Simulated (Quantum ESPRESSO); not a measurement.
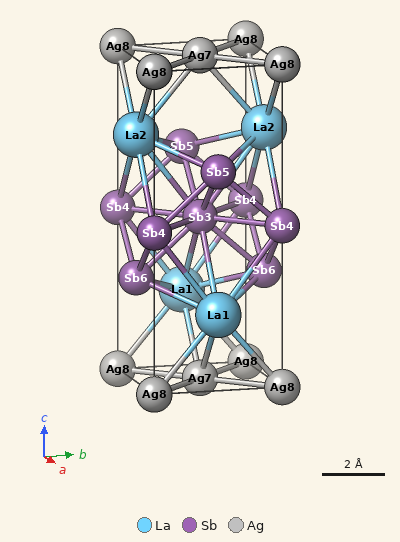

**Figure 1.** The input geometry (ball-and-stick view of the cell of the calculation, seen slightly off an axis; atoms are numbered from 1 in the order of the input). An atom can appear more than once, as a periodic image.

**Band-structure run of LaAgSb$_{2}$ (part 1 of 3)**

System: LaAgSb$_{2}$ (P4/nmm, 8 atoms in the cell).
Method: Kohn-Sham DFT of a periodic cell, LDA, GBRV 1.5 LDA, no spin polarisation (Quantum ESPRESSO 7.5).

The structure derives from an entry of the Crystallography Open Database.

**Log**
```
This program is part of the open-source Quantum ESPRESSO suite
     for quantum simulation of materials; please cite
         "P. Giannozzi et al., J. Phys.:Condens. Matter 21 395502 (2009);
         "P. Giannozzi et al., J. Phys.:Condens. Matter 29 465901 (2017);
         "P. Giannozzi et al., J. Chem. Phys. 152 154105 (2020);
          URL
     in publications or presentations arising from this work. More details at

     Message from routine setup:
     using ibrav=0 with symmetry is DISCOURAGED, use correct ibrav instead

     K-points division:     npool     =       2
     Subspace diagonalization in iterative solution of the eigenvalue problem:
     a serial algorithm will be used

     G-vector sticks info
     --------------------
     sticks:   dense  smooth     PW     G-vecs:    dense   smooth      PW
     Sum        2417    1201    349               221481    78289   12089

     Using Slab Decomposition

     bravais-lattice index     =            0
     lattice parameter (alat)  =       8.0000  a.u.
     unit-cell volume          =    1383.1555 (a.u.)^3
     number of atoms/cell      =            8
     number of atomic types    =            3
     number of electrons       =       120.00
     number of Kohn-Sham states=           76
     kinetic-energy cutoff     =      56.0000  Ry
     charge density cutoff     =     448.0000  Ry
     scf convergence threshold =      1.6E-09
     mixing beta               =       0.5000
     number of iterations used =            8  plain     mixing
     Exchange-correlation=  SLA  PZ   NOGX NOGC
                           (   1   1   0   0   0   0   0)

     celldm(1)=   8.000000  celldm(2)=   0.000000  celldm(3)=   0.000000
     celldm(4)=   0.000000  celldm(5)=   0.000000  celldm(6)=   0.000000

     crystal axes: (cart. coord. in units of alat)
               a(1) = (   1.029665   0.000000   0.000000 )
               a(2) = (   0.000000   1.029665   0.000000 )
               a(3) = (   0.000000   0.000000   2.548059 )

     reciprocal axes: (cart. coord. in units 2 pi/alat)
               b(1) = (  0.971190  0.000000  0.000000 )
               b(2) = (  0.000000  0.971190  0.000000 )
               b(3) = (  0.000000  0.000000  0.392456 )

     PseudoPot. # 1 for La read from file:
     la_lda_v1.uspp.F.UPF
     Pseudo is Ultrasoft + core correction, Zval = 11.0
     Generated by new atomic code, or converted to UPF format
     Using radial grid of  995 points,  8 beta functions with:
                l(1) =   0
                l(2) =   0
                l(3) =   1
                l(4) =   1
                l(5) =   2
                l(6) =   2
                l(7) =   3
                l(8) =   3
     Q(r) pseudized with  8 coefficients,  rinner =    1.700   1.700   1.700
                                                       1.700   1.700   1.700
                                                       1.700

     PseudoPot. # 2 for Sb read from file:
     sb_lda_v1.4.uspp.F.UPF
     Pseudo is Ultrasoft + core correction, Zval = 15.0
     Generated by new atomic code, or converted to UPF format
     Using radial grid of  891 points,  6 beta functions with:
                l(1) =   0
                l(2) =   0
                l(3) =   1
                l(4) =   1
                l(5) =   2
                l(6) =   2
     Q(r) pseudized with  8 coefficients,  rinner =    1.350   1.350   1.350
                                                       1.350   1.350

     PseudoPot. # 3 for Ag read from file:
     ag_lda_v1.4.uspp.F.UPF
     Pseudo is Ultrasoft + core correction, Zval = 19.0
     Generated by new atomic code, or converted to UPF format
     Using radial grid of  887 points,  6 beta functions with:
                l(1) =   0
                l(2) =   0
                l(3) =   1
                l(4) =   1
                l(5) =   2
                l(6) =   2
     Q(r) pseudized with  6 coefficients,  rinner =    1.300   1.300   1.300
                                                       1.300   1.300

     atomic species   valence    mass     pseudopotential
     La               11.00   138.90550     La( 1.00)
     Sb               15.00   121.76000     Sb( 1.00)
     Ag               19.00   107.86820     Ag( 1.00)

     16 Sym. Ops., with inversion, found ( 8 have fractional translation)

   Cartesian axes

     site n.     atom                  positions (alat units)
         1        La     tau(   1) = (   0.0000000   0.5148323   0.5985392  )
         2        La     tau(   2) = (   0.5148323   0.0000000   1.9495203  )
         3        Sb     tau(   3) = (   0.5148323   0.5148323   1.2740297  )
         4        Sb     tau(   4) = (   0.0000000   0.0000000   1.2740297  )
         5        Sb     tau(   5) = (   0.0000000   0.5148323   1.7275843  )
         6        Sb     tau(   6) = (   0.5148323   0.0000000   0.8204751  )
         7        Ag     tau(   7) = (   0.5148323   0.5148323   0.0000000  )
         8        Ag     tau(   8) = (   0.0000000   0.0000000   0.0000000  )

     number of k points=    20  Fermi-Dirac smearing, width (Ry)=  0.0037
                       cart. coord. in units 2pi/alat
        k(    1) = (   0.0000000   0.0000000   0.0000000), wk =   0.0185185
        k(    2) = (   0.0000000   0.0000000   0.1308185), wk =   0.0370370
        k(    3) = (   0.0000000   0.1618650   0.0000000), wk =   0.0740741
        k(    4) = (   0.0000000   0.1618650   0.1308185), wk =   0.1481481
        k(    5) = (   0.0000000   0.3237300   0.0000000), wk =   0.0740741
        k(    6) = (   0.0000000   0.3237300   0.1308185), wk =   0.1481481
        k(    7) = (   0.0000000  -0.4855951   0.0000000), wk =   0.0370370
        k(    8) = (   0.0000000  -0.4855951   0.1308185), wk =   0.0740741
        k(    9) = (   0.1618650   0.1618650   0.0000000), wk =   0.0740741
        k(   10) = (   0.1618650   0.1618650   0.1308185), wk =   0.1481481
        k(   11) = (   0.1618650   0.3237300   0.0000000), wk =   0.1481481
        k(   12) = (   0.1618650   0.3237300   0.1308185), wk =   0.2962963
        k(   13) = (   0.1618650  -0.4855951   0.0000000), wk =   0.0740741
        k(   14) = (   0.1618650  -0.4855951   0.1308185), wk =   0.1481481
        k(   15) = (   0.3237300   0.3237300   0.0000000), wk =   0.0740741
        k(   16) = (   0.3237300   0.3237300   0.1308185), wk =   0.1481481
        k(   17) = (   0.3237300  -0.4855951   0.0000000), wk =   0.0740741
        k(   18) = (   0.3237300  -0.4855951   0.1308185), wk =   0.1481481
        k(   19) = (  -0.4855951  -0.4855951   0.0000000), wk =   0.0185185
        k(   20) = (  -0.4855951  -0.4855951   0.1308185), wk =   0.0370370

     Dense  grid:   221481 G-vectors     FFT dimensions: (  60,  60, 144)

     Smooth grid:    78289 G-vectors     FFT dimensions: (  40,  40, 100)

     Initial potential from superposition of free atoms

     starting charge     114.9426, renormalised to     120.0000

     negative rho (up, down):  1.760E-01 0.000E+00
     Starting wfcs are  102 randomized atomic wfcs

     Self-consistent Calculation

     iteration #  1     ecut=    56.00 Ry     beta= 0.50
     Davidson diagonalization with overlap
     ethr =  1.00E-02,  avg # of iterations =  4.7

     total energy              =   -1326.74122960 Ry
     estimated scf accuracy    <     308.05480305 Ry

     iteration #  2     ecut=    56.00 Ry     beta= 0.50
     Davidson diagonalization with overlap
     c_bands:  2 eigenvalues not converged
     c_bands:  2 eigenvalues not converged
     ethr =  1.00E-02,  avg # of iterations = 17.8

     total energy              =   -1340.73032957 Ry
     estimated scf accuracy    <    3832.70836926 Ry

     iteration #  3     ecut=    56.00 Ry     beta= 0.50
     Davidson diagonalization with overlap
     ethr =  1.00E-02,  avg # of iterations =  8.4

     negative rho (up, down):  1.561E-04 0.000E+00

     total energy              =   -1533.74287108 Ry
     estimated scf accuracy    <     116.54650801 Ry

     iteration #  4     ecut=    56.00 Ry     beta= 0.50
     Davidson diagonalization with overlap
     ethr =  1.00E-02,  avg # of iterations =  3.9

     negative rho (up, down):  4.621E-03 0.000E+00

     total energy              =   -1536.11013312 Ry
     estimated scf accuracy    <      21.49638659 Ry

     iteration #  5     ecut=    56.00 Ry     beta= 0.50
     Davidson diagonalization with overlap
     ethr =  1.00E-02,  avg # of iterations =  1.2

     negative rho (up, down):  1.851E-02 0.000E+00

     total energy              =   -1534.83791765 Ry
     estimated scf accuracy    <      15.25242781 Ry

     iteration #  6     ecut=    56.00 Ry     beta= 0.50
     Davidson diagonalization with overlap
     ethr =  1.00E-02,  avg # of iterations =  1.3

     negative rho (up, down):  4.142E-02 0.000E+00

     total energy              =   -1534.65929751 Ry
     estimated scf accuracy    <       5.37796743 Ry

     iteration #  7     ecut=    56.00 Ry     beta= 0.50
     Davidson diagonalization with overlap
     ethr =  4.48E-03,  avg # of iterations =  2.1

     negative rho (up, down):  8.955E-02 0.000E+00

     total energy              =   -1533.98560814 Ry
     estimated scf accuracy    <       4.18621177 Ry

     iteration #  8     ecut=    56.00 Ry     beta= 0.50
     Davidson diagonalization with overlap
     ethr =  3.49E-03,  avg # of iterations =  4.4

     negative rho (up, down):  1.047E-01 0.000E+00

     total energy              =   -1534.11587096 Ry
     estimated scf accuracy    <       0.53877009 Ry

     iteration #  9     ecut=    56.00 Ry     beta= 0.50
     Davidson diagonalization with overlap
     ethr =  4.49E-04,  avg # of iterations =  7.2

     negative rho (up, down):  9.788E-02 0.000E+00

     total energy              =   -1534.14715602 Ry
     estimated scf accuracy    <       0.16988085 Ry

     iteration # 10     ecut=    56.00 Ry     beta= 0.50
     Davidson diagonalization with overlap
     ethr =  1.42E-04,  avg # of iterations =  2.1

     negative rho (up, down):  1.238E-01 0.000E+00

     total energy              =   -1534.09108892 Ry
     estimated scf accuracy    <       0.18546541 Ry

     iteration # 11     ecut=    56.00 Ry     beta= 0.50
     Davidson diagonalization with overlap
     ethr =  1.42E-04,  avg # of iterations =  3.5

     negative rho (up, down):  1.224E-01 0.000E+00

     total energy              =   -1534.11658787 Ry
     estimated scf accuracy    <       0.00259467 Ry

     iteration # 12     ecut=    56.00 Ry     beta= 0.50
     Davidson diagonalization with overlap
     c_bands:  2 eigenvalues not converged
     c_bands:  2 eigenvalues not converged
     c_bands:  1 eigenvalues not converged
     c_bands:  2 eigenvalues not converged
     c_bands:  2 eigenvalues not converged
     c_bands:  2 eigenvalues not converged
     ethr =  2.16E-06,  avg # of iterations = 19.3

     negative rho (up, down):  1.195E-01 0.000E+00

     total energy              =   -1534.11655159 Ry
     estimated scf accuracy    <       0.00144437 Ry

     iteration # 13     ecut=    56.00 Ry     beta= 0.50
     Davidson diagonalization with overlap
     ethr =  1.20E-06,  avg # of iterations =  4.7

     negative rho (up, down):  1.207E-01 0.000E+00

     total energy              =   -1534.11663885 Ry
     estimated scf accuracy    <       0.00071551 Ry

     iteration # 14     ecut=    56.00 Ry     beta= 0.50
     Davidson diagonalization with overlap
     ethr =  5.96E-07,  avg # of iterations =  3.9

     negative rho (up, down):  1.200E-01 0.000E+00

     total energy              =   -1534.11675346 Ry
     estimated scf accuracy    <       0.00011272 Ry

     iteration # 15     ecut=    56.00 Ry     beta= 0.50
     Davidson diagonalization with overlap
     ethr =  9.39E-08,  avg # of iterations =  3.4

     negative rho (up, down):  1.202E-01 0.000E+00

     total energy              =   -1534.11675443 Ry
     estimated scf accuracy    <       0.00004557 Ry

     iteration # 16     ecut=    56.00 Ry     beta= 0.50
     Davidson diagonalization with overlap
     ethr =  3.80E-08,  avg # of iterations =  2.4

     negative rho (up, down):  1.202E-01 0.000E+00

     total energy              =   -1534.11675601 Ry
     estimated scf accuracy    <       0.00000614 Ry

     iteration # 17     ecut=    56.00 Ry     beta= 0.50
     Davidson diagonalization with overlap
     ethr =  5.11E-09,  avg # of iterations =  4.5

     negative rho (up, down):  1.202E-01 0.000E+00

     total energy              =   -1534.11675650 Ry
     estimated scf accuracy    <       0.00000073 Ry

     iteration # 18     ecut=    56.00 Ry     beta= 0.50
     Davidson diagonalization with overlap
     ethr =  6.11E-10,  avg # of iterations =  4.8

     negative rho (up, down):  1.202E-01 0.000E+00

     total energy              =   -1534.11675668 Ry
     estimated scf accuracy    <       0.00000005 Ry

     iteration # 19     ecut=    56.00 Ry     beta= 0.50
     Davidson diagonalization with overlap
     ethr =  4.11E-11,  avg # of iterations =  4.2

     negative rho (up, down):  1.202E-01 0.000E+00

     total energy              =   -1534.11675669 Ry
     estimated scf accuracy    <          9.6E-09 Ry

     iteration # 20     ecut=    56.00 Ry     beta= 0.50
     Davidson diagonalization with overlap
     ethr =  7.97E-12,  avg # of iterations =  4.2

     negative rho (up, down):  1.202E-01 0.000E+00

     End of self-consistent calculation

          k = 0.0000 0.0000 0.0000 (  9749 PWs)   bands (ev):

   -78.5376 -78.5333 -42.1405 -42.1341 -42.0647 -42.0647 -42.0288 -42.0288
   -19.8773 -19.8764 -16.4845 -16.4127 -16.4023 -16.4023 -16.3862 -16.3318
   -16.3318 -16.2879 -16.2862 -16.2025 -15.8647 -15.8630 -15.8502 -15.8502
   -15.8329 -15.8329 -15.8125 -15.8077 -15.7946 -15.7903  -3.7591  -3.6373
    -3.4674  -3.4674  -3.4649  -3.4649  -0.8136   2.3370   5.1159   5.6562
     7.8092   7.8092   8.0295   8.1101   8.1244   8.5626   8.5626   9.0233
     9.2581   9.2680   9.2680   9.3561   9.7039  10.1537  10.9814  11.2502
    11.2502  11.6987  13.0734  13.4471  13.7583  13.7583  14.1768  14.4948
    14.4948  14.5620  14.5620  14.6811  14.8803  14.9189  14.9305  15.0356
    15.2333  15.2333  15.2561  15.2563

          k = 0.0000 0.0000 0.1308 (  9748 PWs)   bands (ev):

   -78.5376 -78.5333 -42.1405 -42.1341 -42.0647 -42.0647 -42.0288 -42.0288
   -19.8771 -19.8766 -16.4845 -16.4127 -16.4023 -16.4023 -16.3862 -16.3318
   -16.3318 -16.2879 -16.2862 -16.2025 -15.8647 -15.8630 -15.8502 -15.8502
   -15.8329 -15.8329 -15.8125 -15.8077 -15.7946 -15.7903  -3.7480  -3.6497
    -3.4687  -3.4687  -3.4636  -3.4636  -0.8093   2.3248   5.1449   5.6567
     7.8059   7.8059   8.0186   8.1101   8.1746   8.5749   8.5749   8.6946
     9.0051   9.2542   9.2542   9.7041  10.0273  10.1536  11.0736  11.2671
    11.2671  11.8756  12.7052  12.8867  13.7328  13.7328  14.1810  14.1810
    14.2509  14.8464  14.8464  14.8802  14.9168  14.9304  14.9345  15.0475
    15.2003  15.2003  15.2722  15.2722

          k = 0.0000 0.1619 0.0000 (  9795 PWs)   bands (ev):

   -78.5373 -78.5336 -42.1400 -42.1345 -42.0624 -42.0623 -42.0313 -42.0312
   -19.8740 -19.8732 -16.4668 -16.4046 -16.3977 -16.3949 -16.3777 -16.3370
   -16.3322 -16.2948 -16.2925 -16.2225 -15.8659 -15.8659 -15.8533 -15.8486
   -15.8381 -15.8340 -15.8125 -15.8082 -15.7922 -15.7882  -3.7390  -3.6336
    -3.5476  -3.5458  -3.4547  -3.4526  -0.6004   2.4483   4.6864   5.2352
     8.0039   8.1858   8.2013   8.2338   8.5750   8.5793   8.6063   8.9689
     9.0078   9.1579   9.2204   9.5886   9.6277   9.9347  10.0326  10.9459
    12.1201  12.3120  12.5514  13.1438  13.3592  13.5184  13.8679  13.9354
    14.1440  14.6310  14.6608  14.7469  14.9932  15.0158  15.0168  15.0569
    15.2144  15.2152  15.2389  15.2527

          k = 0.0000 0.1619 0.1308 (  9777 PWs)   bands (ev):

   -78.5373 -78.5336 -42.1400 -42.1345 -42.0624 -42.0623 -42.0313 -42.0312
   -19.8739 -19.8734 -16.4668 -16.4046 -16.3977 -16.3949 -16.3777 -16.3370
   -16.3322 -16.2948 -16.2925 -16.2225 -15.8659 -15.8659 -15.8533 -15.8486
   -15.8381 -15.8340 -15.8125 -15.8082 -15.7922 -15.7882  -3.7313  -3.6420
    -3.5519  -3.5414  -3.4558  -3.4515  -0.5976   2.4413   4.6823   5.2529
     7.9987   8.1587   8.2072   8.2797   8.4203   8.5928   8.6152   8.9695
     9.0462   9.2015   9.2023   9.5652   9.6308   9.9345  10.2420  10.9668
    11.8843  12.3435  12.7621  13.0200  13.1530  13.3809  13.7865  13.8584
    14.2446  14.5631  14.7768  14.9251  14.9815  15.0034  15.0143  15.0495
    15.1834  15.1973  15.2143  15.2217

          k = 0.0000 0.3237 0.0000 (  9802 PWs)   bands (ev):

   -78.5365 -78.5344 -42.1389 -42.1357 -42.0560 -42.0558 -42.0380 -42.0378
   -19.8674 -19.8670 -16.4182 -16.3845 -16.3822 -16.3761 -16.3558 -16.3509
   -16.3375 -16.3179 -16.3063 -16.2760 -15.8723 -15.8694 -15.8566 -15.8488
   -15.8449 -15.8368 -15.8121 -15.8094 -15.7878 -15.7853  -3.7569  -3.7287
    -3.6322  -3.6015  -3.4291  -3.4280   0.0171   2.1229   4.0188   5.2430
     8.2454   8.4704   8.5164   8.5379   8.5506   8.6883   8.7223   8.8757
     9.0001   9.1093   9.3946   9.4381   9.4943   9.8631  10.1548  10.2374
    11.3818  11.7985  12.1122  12.4698  12.9377  12.9853  14.1998  14.3313
    14.6355  14.6929  14.8025  14.9510  15.0093  15.0301  15.0853  15.0902
    15.1825  15.2031  15.2060  15.2145

          k = 0.0000 0.3237 0.1308 (  9804 PWs)   bands (ev):

   -78.5365 -78.5344 -42.1389 -42.1357 -42.0560 -42.0558 -42.0380 -42.0378
   -19.8673 -19.8671 -16.4182 -16.3845 -16.3822 -16.3761 -16.3558 -16.3509
   -16.3375 -16.3179 -16.3063 -16.2760 -15.8723 -15.8694 -15.8566 -15.8488
   -15.8449 -15.8368 -15.8121 -15.8094 -15.7878 -15.7853  -3.7589  -3.7283
    -3.6244  -3.6077  -3.4297  -3.4273   0.0175   2.1233   4.0119   5.2415
     8.3900   8.4429   8.5300   8.5598   8.5888   8.6437   8.7257   8.9326
     9.0181   9.0700   9.2575   9.4361   9.4794   9.5617  10.2457  10.3636
    11.6240  11.7798  11.8327  12.5048  13.0064  13.4185  13.8103  14.1059
    14.4114  14.8000  14.8226  14.8622  15.0301  15.0667  15.0847  15.1001
    15.1719  15.1808  15.2028  15.2181

          k = 0.0000-0.4856 0.0000 (  9792 PWs)   bands (ev):

   -78.5354 -78.5354 -42.1373 -42.1373 -42.0471 -42.0471 -42.0468 -42.0468
   -19.8640 -19.8640 -16.3704 -16.3704 -16.3575 -16.3575 -16.3468 -16.3468
   -16.3458 -16.3458 -16.3284 -16.3284 -15.8734 -15.8734 -15.8558 -15.8558
   -15.8406 -15.8406 -15.8110 -15.8110 -15.7850 -15.7850  -3.8100  -3.8100
    -3.6085  -3.6085  -3.4159  -3.4159   0.9952   0.9952   4.6217   4.6217
     8.4741   8.4741   8.7791   8.7791   8.8478   8.8478   8.8525   8.8525
     8.9047   8.9047   9.2071   9.2071   9.4203   9.4203  10.8007  10.8007
    10.9416  10.9416  11.8508  11.8508  12.3865  12.3865  14.5887  14.5887
    14.8485  14.8485  15.0129  15.0129  15.0134  15.0135  15.1288  15.1288
    15.1490  15.1497  15.2602  15.2608

          k = 0.0000-0.4856 0.1308 (  9798 PWs)   bands (ev):

   -78.5354 -78.5354 -42.1373 -42.1373 -42.0471 -42.0471 -42.0468 -42.0468
   -19.8640 -19.8640 -16.3704 -16.3704 -16.3575 -16.3575 -16.3468 -16.3468
   -16.3458 -16.3458 -16.3284 -16.3284 -15.8734 -15.8734 -15.8558 -15.8558
   -15.8406 -15.8406 -15.8110 -15.8110 -15.7850 -15.7850  -3.8110  -3.8110
    -3.6075  -3.6075  -3.4159  -3.4159   0.9947   0.9947   4.6195   4.6195
     8.5313   8.5313   8.7409   8.7409   8.8658   8.8658   8.9049   8.9049
     8.9447   8.9447   9.1693   9.1693   9.3972   9.3972  10.4368  10.4368
    10.9249  10.9249  12.3611  12.3611  12.4306  12.4306  14.2986  14.2986
    14.8544  14.8544  14.9823  14.9823  15.0610  15.0610  15.1378  15.1378
    15.1741  15.1741  15.1941  15.1944

          k = 0.1619 0.1619 0.0000 (  9780 PWs)   bands (ev):
```

The LDA band structure behind this (8 atoms in its input) needed 23 min on 2 MPI ranks of Arm Neoverse V1. The host was shared with other jobs.
